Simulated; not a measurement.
# Formation energies of native defects in LiBr

Native defects in LiBr (Fm3̄m): a Br interstitial (Br_i), placed in a void with 8 neighbours; a Br vacancy (V_Br); a Li vacancy (V_Li). All were run with PBE. Each line is the lowest formation energy of one defect, its slope the charge, its dots the transition levels.

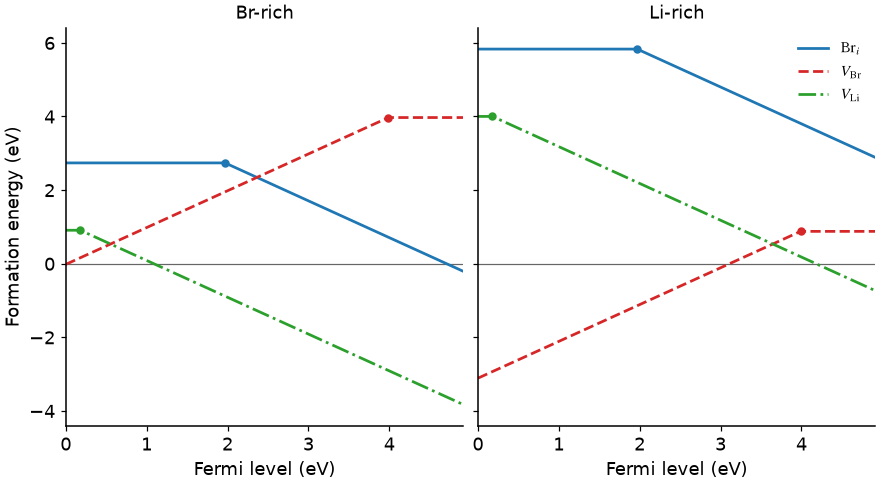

Under Br-rich conditions the cheapest of these three at the valence edge is V_Br (+1, −0.02 eV) and at the conduction edge V_Li (−1, −3.83 eV). The cheapest positive and the cheapest negative defect cost the same with the Fermi level 0.56 eV above the valence edge; with these defects alone it would settle close to there. Under Li-rich conditions the cheapest of these three at the valence edge is V_Br (+1, −3.11 eV) and at the conduction edge V_Li (−1, −0.73 eV). The cheapest positive and the cheapest negative defect cost the same with the Fermi level 3.65 eV above the valence edge; with these defects alone it would settle close to there. Antisites weren't run.

| defect | charge states | transition levels above the valence edge (eV) |
| --- | --- | --- |
| Br_i | 0 to −1 | 0/−1 at 1.97 |
| V_Br | +1 to 0 | +1/0 at 3.99 |
| V_Li | 0 to −1 | 0/−1 at 0.18 |

Charged states carry finite-size corrections of up to 0.24 eV. Levels within about 0.2 eV of a band edge can't be told from shallow ones in a cell of 54 atoms. Where a line runs below zero the crystal would take up the defect until the Fermi level has moved. The gap of 4.91 eV is that of PBE, which is as a rule too small; with a hybrid functional levels can move by an eV or more too. Each limit is set by that element alone; where another compound of these elements is stable, the true range is narrower.

Values given without a source come from calculations.

Measured cost of this study's runs, whether or not they are used above, on shared hosts:

| run | level | formula | atoms | charge | k-mesh | cutoff | hardware | runs | wall time |
| --- | --- | --- | --- | --- | --- | --- | --- | --- | --- |
| relaxation of atoms | PBE | Li27Br28; Li26Br27 | 53 to 55 | -1 | 1×1×1 | 420 eV | 4 threads of Arm Neoverse V2 | 2 | 15 to 23 s each |
| relaxation of atoms | PBE, spin-polarised | Li27Br28; Li26Br27 | 53 to 55 | 0 | 1×1×1 | 420 eV | 4 threads of Arm Neoverse V2 | 2 | 42 to 92 s each |
| SCF | PBE | LiBr | various | 0 | 1×1×1 to 2×2×2 | 420 eV | 4 threads of Arm Neoverse V2 | 4 | 6.2 to 14 s each |
| SCF and bands | PBE | LiBr | 2 | 0 | 9×9×9 | 420 eV | 4 threads of Arm Neoverse V2 | 4 | 0.56 to 0.7 s each |
| SCF, from a saved state | PBE | Li27Br28; Li26Br27 | 53 to 55 | -1 | 2×2×2 | 420 eV | 4 threads of Arm Neoverse V2 | 2 | 50 to 67 s each |
| SCF, from a saved state | PBE, spin-polarised | Li27Br28; Li26Br27 | 53 to 55 | 0 | 2×2×2 | 420 eV | 4 threads of Arm Neoverse V2 | 2 | 1.7 to 2.2 min each |
| SCF and fields at the nuclei, from a saved state | PBE, spin-polarised | Li27Br28; Li26Br27 | 53 to 55 | 0 | 2×2×2 | 420 eV | 4 threads of Arm Neoverse V2 | 2 | 2 to 2.7 min each |
| place-levels (post-processing) | PBE | Li27Br28; Li26Br27 | 53 to 55 | 0 | – | – | 4 threads of Arm Neoverse V2 | 2 | 0.2 to 0.21 s each |
| relaxation of atoms | PBE | Li27Br26 | 53 | +1 | 1×1×1 | 420 eV | 4 threads of Intel Xeon Platinum 8488C (Sapphire Rapids) | 1 | 14 s |
| relaxation of atoms | PBE, spin-polarised | Li27Br26 | 53 | 0 | 1×1×1 | 420 eV | 4 threads of Intel Xeon Platinum 8488C (Sapphire Rapids) | 1 | 19 s |
| SCF | PBE | LiBr | various | 0 | 1×1×1 to 2×2×2 | 420 eV | 4 threads of Intel Xeon Platinum 8488C (Sapphire Rapids) | 2 | 5.1 to 8.7 s each |
| SCF and bands | PBE | LiBr | 2 | 0 | 9×9×9 | 420 eV | 4 threads of Intel Xeon Platinum 8488C (Sapphire Rapids) | 2 | 0.56 to 0.61 s each |
| SCF, from a saved state | PBE | Li27Br26 | 53 | +1 | 2×2×2 | 420 eV | 4 threads of Intel Xeon Platinum 8488C (Sapphire Rapids) | 1 | 35 s |
| SCF, from a saved state | PBE, spin-polarised | Li27Br26 | 53 | 0 | 2×2×2 | 420 eV | 4 threads of Intel Xeon Platinum 8488C (Sapphire Rapids) | 1 | 62 s |
| SCF and fields at the nuclei, from a saved state | PBE, spin-polarised | Li27Br26 | 53 | 0 | 2×2×2 | 420 eV | 4 threads of Intel Xeon Platinum 8488C (Sapphire Rapids) | 1 | 78 s |
| place-levels (post-processing) | PBE | Li27Br26 | 53 | 0 | – | – | 4 threads of Intel Xeon Platinum 8488C (Sapphire Rapids) | 1 | 0.22 s |

Each time is that of one step. Some steps read the files of earlier runs, which need not all be listed here.
